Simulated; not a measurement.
# Single-point calculation, with input and output: InSe (charge +0.5)

InSe (P-6m2, 8 atoms in the cell, total charge +0.5), computed with DFT PBE, scalar-relativistic, plane waves, PAW, no spin polarisation.

The structure derives from a Materials Project entry. Figures and captions count atoms from 1; the log counts them from 0 in places.

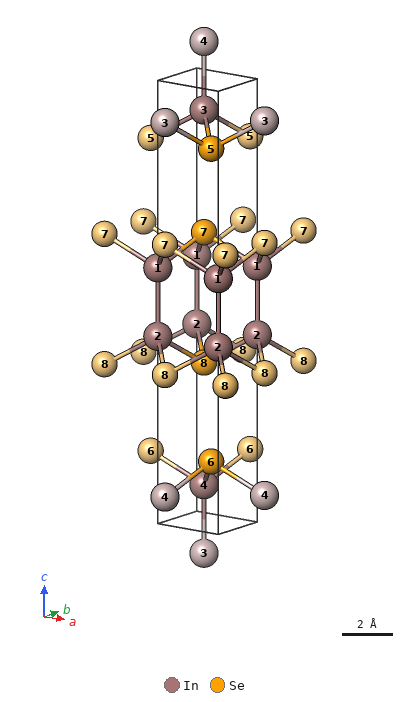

Fig. 1: The structure as given in the input (ball-and-stick view of the cell of the calculation, seen slightly off an axis; neighbours outside the cell are drawn fainter; atoms are numbered from 1 in the order of the input).

## Summary

```tsv
quantity	value
outcome	converged
space group (tolerance 0.01 Å)	P-6m2 (187)
electrons treated	115.500
free energy	−44274.6882 eV
Fermi energy	5.473 eV
gap on the k-point mesh	none (metallic)
pressure	1.45 GPa
largest force (length of the vector)	0.185 eV/Å
hardware	2 threads of Intel Xeon (Sapphire Rapids), 32 GiB of memory available, shared host
wall time	50 s (CPU time 98 s)
peak memory	0.84 GiB
```

## Input file
```yaml
crystal:
  lattice:
    - [4.0473293151, 0.0, 0.0]
    - [-2.0236646576, 3.5050900044, 0.0]
    - [0.0, 0.0, 18.05206491]
  atoms:
    - { symbol: In, position: [0.0, 0.0, 0.57739368] }
    - { symbol: In, position: [0.0, 0.0, 0.42260632] }
    - { symbol: In, position: [0.33333333, 0.66666667, 0.92260951] }
    - { symbol: In, position: [0.33333333, 0.66666667, 0.07739049] }
    - { symbol: Se, position: [0.66666667, 0.33333333, 0.85300007] }
    - { symbol: Se, position: [0.66666667, 0.33333333, 0.14699993] }
    - { symbol: Se, position: [0.33333333, 0.66666667, 0.64701572] }
    - { symbol: Se, position: [0.33333333, 0.66666667, 0.35298428] }
total_charge: 0.5
basis:
  ecutwfc: 500
  fft_grid_basis: typed
kpoints:
  mp_grid: { grid: [9, 9, 2] }
hamiltonian:
  xc: pbe
scf:
  occupations: { method: gaussian, width: 0.05 }
output:
  forces: true
  stress: true
  eigenvalues: true
  bader: true
  write_density: true
  volumetric_format: npy
```

Run as:
```bash
dft run input.yaml --threads 2 --pin off --max-ram 4096MiB --backend cpu --events-out ev --progress --plain --runs-dir out
```

## What the program printed
```
Engine: dft, x86_64-unknown-linux-gnu
Pseudopotentials: kind: paw
Pseudopotential: In, paw, valence charge 13, recommended cutoff 420 eV (normal), In.paw
Pseudopotential: Se, paw, valence charge 16, recommended cutoff 420 eV (normal), Se.paw
Functional definition: PBE
  parameter kappa = 0.804
  parameter beta = 0.06672455060314922
  exchange = pbe_x(kappa = kappa, mu = beta*pi^2/3)
  correlation = pbe_c(beta = beta)
Crystal: 8 atoms, lattice volume = 256.091 Å³
Basis set: ecut = 500 eV, 6563 PW (Γ), exchange–correlation on 60×60×270 points (8 copies of the dense FFT grid, shifted against one another)
Bands: 70, of which v1, the nominal top of the filled ones, is band 58 counted from 1 (57 counted from 0)
Symmetry: 12 space group operations
Space group: P-6m2 (ITA 187), of the structure as read, at distance tolerance 6.4e-5 Å
k-points: 24 of 162 (time reversal used)
Non-local potential: In, projectors of the file, l = 0: 2, l = 1: 2, l = 2: 2, l = 3: 2
Non-local potential: Se, projectors of the file, l = 0: 2, l = 1: 2, l = 2: 3, l = 3: 1
PAW form: soft (Blöchl's): semilocal exchange-correlation on the pseudo side does not see the compensation charge
PAW one-centre angular grid: In, 590 points (default); XC on 64 Gauss nodes
PAW one-centre angular grid: Se, 590 points (default); XC on 64 Gauss nodes
Initial density: superposition of atomic densities (neutral atoms scaled as one to the charged cell's electrons: chi_scale 0, normalization atom), corrected by the library's trained network
Initial wavefunctions: pseudopotential atomic-orbital guess
Functional: x = pbe(κ = 0.804, μ = 0.2195149727645171), c = pbe(β = 0.06672455060314922)
SCF iter   1: F=—  HF=-44274.837813 eV  |F-HF|=—  |Δ(HF+E_count)|=         —  Δρ=1.07e-2  dr2=2.99e-1  ethr=1.77e-3  ⟨swp⟩=6.1  Hψ=6545  notcnv=0  defer=3
preconditioner: auto → LDOS  [insulator: Δε(μ)=0.049 eV  Ē_g=14.118 eV  σ=0.050 eV  W_gap=0.51  n_scr=66 (ndim 8)  ℏωp=20.2 eV  f_vac=0.167  D(μ)=3.81/eV (n_scr^D=8)  ε∞_Penn≈3.0  β→1.0]
SCF iter   2: F=—  HF=-44274.750548 eV  |F-HF|=—  |Δ(HF+E_count)|=   8.73e-2  Δρ=7.95e-3  dr2=1.46e-1  ethr=2.59e-4  ⟨swp⟩=3.1  Hψ=3127  notcnv=0  defer=174
SCF iter   3: F=—  HF=-44274.689167 eV  |F-HF|=—  |Δ(HF+E_count)|=   6.14e-2  Δρ=1.17e-3  dr2=4.42e-3  ethr=1.27e-4  ⟨swp⟩=3.0  Hψ=2621  notcnv=0  defer=102
automatic band count: iteration 3 solves 67 bands in place of 70: the levels show a gap, and the empty bands left out lie too high to hold charge; the band table lists the bands solved (type scf.n_extra_bands for more)
SCF iter   4: F=—  HF=-44274.688049 eV  |F-HF|=—  |Δ(HF+E_count)|=   1.12e-3  Δρ=2.91e-4  dr2=2.93e-4  ethr=3.82e-6  ⟨swp⟩=2.0  Hψ=2410  notcnv=0  defer=102
SCF iter   5: F=—  HF=-44274.688067 eV  |F-HF|=—  |Δ(HF+E_count)|=   1.85e-5  Δρ=1.08e-4  dr2=3.82e-5  ethr=2.54e-7  ⟨swp⟩=2.0  Hψ=2798  notcnv=0  defer=102
SCF iter   6: F=—  HF=-44274.688197 eV  |F-HF|=—  |Δ(HF+E_count)|=   1.29e-4  Δρ=3.54e-5  dr2=5.36e-6  ethr=3.31e-8  ⟨swp⟩=2.0  Hψ=2972  notcnv=0  defer=102
SCF iter   7: F=—  HF=-44274.688197 eV  |F-HF|=—  |Δ(HF+E_count)|=   3.83e-7  Δρ=8.30e-6  dr2=2.65e-7  ethr=4.64e-9  ⟨swp⟩=2.0  Hψ=2900  notcnv=0  defer=102
SCF iter   8: F=—  HF=-44274.688197 eV  |F-HF|=—  |Δ(HF+E_count)|=   2.65e-8  Δρ=3.13e-6  dr2=1.21e-7  ethr=8.66e-11  ⟨swp⟩=10.1  Hψ=6651  notcnv=0
SCF iter   9: F=-44274.688197 eV  HF=-44274.688197 eV  |F-HF|=6.26e-9  |Δ(HF+E_count)|=   2.03e-8  Δρ=1.16e-6  dr2=9.21e-9  ethr=8.66e-11  ⟨swp⟩=4.3  Hψ=4817  notcnv=0
SCF 1 converged in 9 iterations: F = -44274.688197 eV  dr2 = 9.21e-9
  greatest PAW one-centre occupation: 1.000 electrons in one spin orbital (limit 2), on the Se atom at site 7 (counted from 0), in its partial waves of l = 2
```

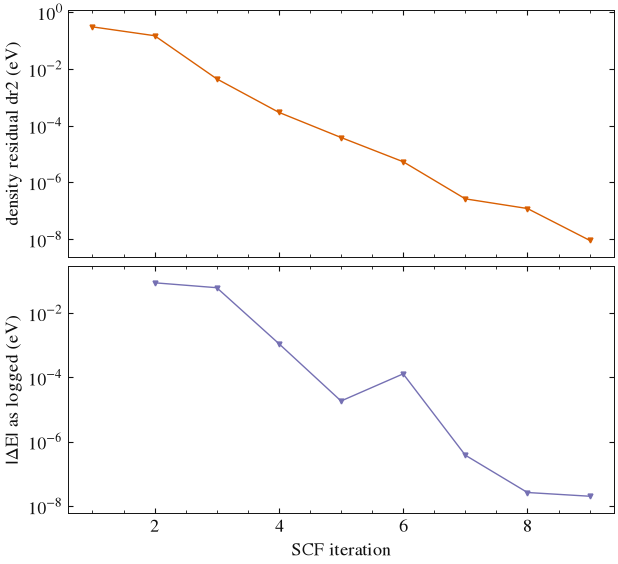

Fig. 2: Convergence of the self-consistent field: density residual dr2 and size of the energy change against the SCF iteration. The residual falls at every step.

```
SCF converged after 9 iterations
Free energy (F): -44274.688197 eV
Harris-Foulkes:  -44274.688197 eV  (|F-HF|=6.26e-9)
Internal energy: -44274.683432 eV  (E = F + TS)
E sigma→0 (E₀):  -44274.685815 eV
Entropy (-TS):   -0.004765 eV (-0.596 meV/atom)
Fermi energy:    5.472596 eV
--- Per-component energies (eV) ---
  E_band       = -1956.598898
  E_kinetic    = 1438.635968
  E_local      = -16959.632929  (includes V_loc(G=0)·N_el)
  E_nonlocal   = -914.252153
  E_hartree    = 7800.342823
  E_xc         = -1271.876118
  E_vxc        = -781.618757  (∫ρ·V_xc dr)
  E_paw        = -24266.222939  (= ΣΔE_a)
  E_vpaw       = -340.417039  (= ΣTr[D̂ρ^β])
  E_aug_tail   = -0.000797  (compensation charges beyond the density's cutoff)
  E_ewald      = -10101.677288
  E_smearing   = -0.004765  (= −TS)
  E_closure    = -0.000000  (closes the sum)
  E_deformation_potential = 5.825688  (in the stress; not in F)
  Σ components = -44274.688197   (vs F -44274.688197, Δ=0.00e0)
--- Forces (eV/Å), atoms counted from 1 ---
  atom   1  In    -0.00000000     0.00000000     0.18457472
  atom   2  In    -0.00000000     0.00000000    -0.18457472
  atom   3  In    -0.00000000     0.00000000    -0.18369337
  atom   4  In    -0.00000000     0.00000000     0.18369337
  atom   5  Se     0.00000000    -0.00000000    -0.04780965
  atom   6  Se     0.00000000    -0.00000000     0.04780965
  atom   7  Se     0.00000000     0.00000000     0.04634760
  atom   8  Se     0.00000000     0.00000000    -0.04634760
  max |Σ_I F_I| component: 4.16e-17 eV/Å
--- Stress (GPa, compression-positive) ---
        1.830708       0.000000       0.000000
       -0.000000       1.830708       0.000000
        0.000000       0.000000       0.700994
  P = ⅓ Tr σ = 1.4541 GPa (14.541 kbar)
--- Band table (eV; the first three rows and the last of 24) ---
  k-point 0: bands = ["-41.3462", "-41.3462", "-41.3462", "-41.3462", "-41.3455", "-41.3455", "-41.3455", "-41.3455", "-41.3374", "-41.3374", "-41.3374", "-41.3374", "-41.3365", "-41.3365", "-41.3365", "-41.3365", "-41.3338", "-41.3338", "-41.3329", "-41.3329", "-8.6248", "-8.6233", "-8.4270", "-8.4270", "-8.4255", "-8.4255", "-8.3366", "-8.3366", "-8.3352", "-8.3352", "-8.3287", "-8.3287", "-8.3273", "-8.3273", "-8.1595", "-8.1595", "-8.1581", "-8.1581", "-8.1493", "-8.1468", "-7.1872", "-7.1145", "-7.0438", "-6.9682", "0.0620", "0.2034", "2.2173", "2.6546", "4.8379", "4.8379", "4.8836", "4.8836", "4.9139", "4.9139", "4.9617", "4.9617", "4.9674", "5.8761", "6.6720", "7.4308", "8.2073", "8.2518", "10.4249", "10.4249", "10.4540", "10.4540", "11.6920"]
  k-point 1: bands = ["-41.3462", "-41.3462", "-41.3462", "-41.3462", "-41.3455", "-41.3455", "-41.3455", "-41.3455", "-41.3374", "-41.3374", "-41.3374", "-41.3374", "-41.3365", "-41.3365", "-41.3365", "-41.3365", "-41.3338", "-41.3338", "-41.3329", "-41.3329", "-8.6248", "-8.6233", "-8.4270", "-8.4270", "-8.4255", "-8.4255", "-8.3366", "-8.3366", "-8.3352", "-8.3352", "-8.3287", "-8.3287", "-8.3273", "-8.3273", "-8.1595", "-8.1595", "-8.1581", "-8.1581", "-8.1488", "-8.1473", "-7.1602", "-7.1592", "-6.9976", "-6.9967", "0.1286", "0.1289", "2.4238", "2.4259", "4.8535", "4.8535", "4.8549", "4.8549", "4.9436", "4.9436", "4.9451", "4.9451", "5.3514", "5.3594", "7.1203", "7.1311", "8.2346", "8.2368", "10.4386", "10.4386", "10.4399", "10.4399", "11.7147"]
  k-point 2: bands = ["-41.3462", "-41.3462", "-41.3462", "-41.3462", "-41.3455", "-41.3455", "-41.3455", "-41.3455", "-41.3374", "-41.3374", "-41.3374", "-41.3374", "-41.3365", "-41.3365", "-41.3365", "-41.3365", "-41.3338", "-41.3338", "-41.3328", "-41.3328", "-8.6247", "-8.6231", "-8.4673", "-8.4653", "-8.4257", "-8.4243", "-8.3893", "-8.3869", "-8.3324", "-8.3310", "-8.3284", "-8.3271", "-8.3224", "-8.3210", "-8.1874", "-8.1857", "-8.1604", "-8.1590", "-8.1017", "-8.1002", "-7.0635", "-6.9942", "-6.9291", "-6.8566", "0.1271", "0.2486", "2.2192", "2.5289", "4.1288", "4.2287", "4.2656", "4.4743", "4.6864", "4.7428", "4.7791", "4.8385", "5.1720", "5.8317", "7.3580", "7.8651", "8.7764", "8.8167", "9.8521", "9.9323", "10.5468", "10.5819", "11.1644"]
  k-point 23: bands = ["-41.3461", "-41.3461", "-41.3461", "-41.3461", "-41.3454", "-41.3454", "-41.3454", "-41.3454", "-41.3374", "-41.3374", "-41.3374", "-41.3374", "-41.3365", "-41.3365", "-41.3365", "-41.3365", "-41.3337", "-41.3337", "-41.3327", "-41.3327", "-8.7312", "-8.7297", "-8.6379", "-8.6364", "-8.5619", "-8.5604", "-8.4472", "-8.4457", "-8.3307", "-8.3292", "-8.2886", "-8.2873", "-8.2796", "-8.2782", "-8.1922", "-8.1908", "-8.1871", "-8.1857", "-7.9992", "-7.9979", "-5.8991", "-5.8984", "-5.8349", "-5.8341", "0.0014", "0.0039", "0.8014", "0.8051", "2.3293", "2.3361", "2.6353", "2.6471", "3.6579", "3.6737", "4.0389", "4.1167", "4.3785", "4.4517", "8.0750", "8.1330", "8.5707", "8.6434", "9.5028", "9.6054", "10.5762", "10.7369", "11.8149"]
--- Bader charges: 8 sites ---
  site symbol  charge [e]  shift [e]
     0     In      0.7449     0.0018
     1     In      0.7449     0.0018
     2     In      0.7452     0.0018
     3     In      0.7452     0.0018
     4     Se     -0.6201     0.0018
     5     Se     -0.6201     0.0018
     6     Se     -0.6200     0.0018
     7     Se     -0.6200     0.0018
  estimated error of the sums over rays = 2.7e-4 e
```

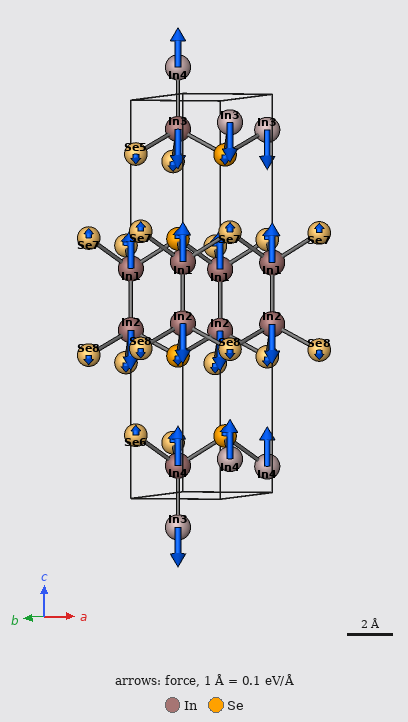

Fig. 3: Forces on the atoms as blue arrows (ball-and-stick view of the cell of the calculation, seen at an oblique angle; neighbours outside the cell are drawn fainter; atoms are numbered from 1 in the order of the input). The largest act on all 4 In atoms (0.18 eV/Å). The geometry is not a stationary point of this energy.

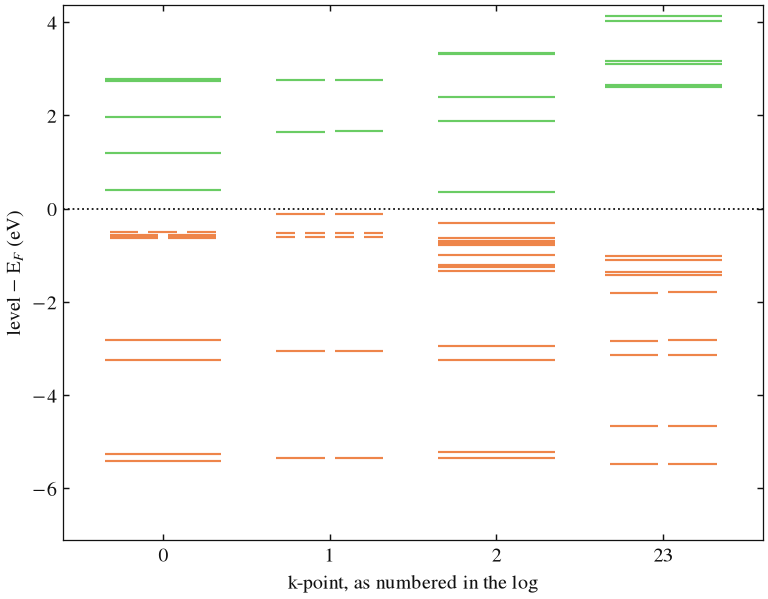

Fig. 4: Kohn–Sham levels near the Fermi level (dotted) at the few k-points that the log prints; levels within 0.02 eV of each other stand side by side. The system is metallic on the full mesh.
